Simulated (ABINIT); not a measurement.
# Bands of SrMg₂Bi₂ along high-symmetry lines

SrMg₂Bi₂ in the trigonal space group P3̄m1, a = 4.830 Å and c = 7.983 Å. These bands were taken from a PBEsol calculation by ABINIT (a plane-wave cutoff of 1034 eV). Dots are the computed points. Zero is the top of the valence band.

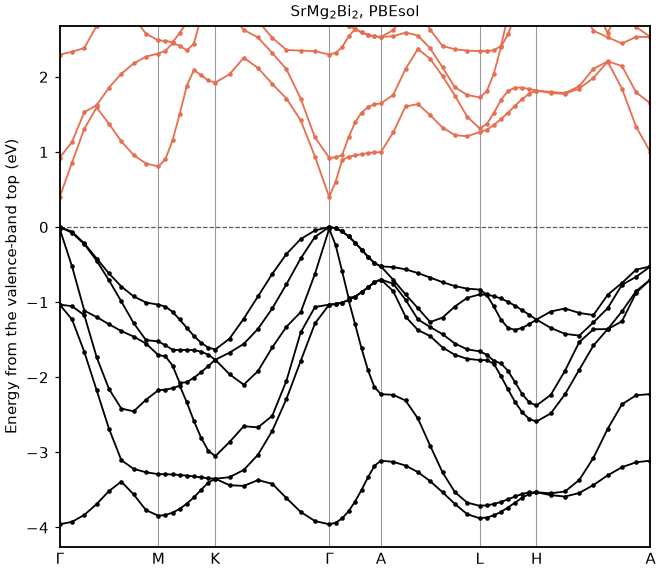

Both band edges lie at Γ on this path. The gap is 0.40 eV and direct on this path, to within 0.01 eV. The uppermost set of filled bands, six in number, spans 4.0 eV on these lines. The run leaves out spin–orbit coupling, which for Bi splits and shifts bands noticeably. Whether SrMg₂Bi₂ takes this structure at room conditions isn't tested here.

Wall times in the study that this comes from, which may hold more runs than are used here (ABINIT, PBEsol, SrMg2Bi2, 5 atoms, cutoff 38 Ha), all on 4 MPI ranks of Arm Neoverse V2, shared host:

| run | k-mesh | wall time |
| --- | --- | --- |
| SCF | 6×6×4 | 1.9 min |
| bands | – | 2.8 min |

Each time is that of one step. Some steps read the files of earlier runs, which need not all be listed here.
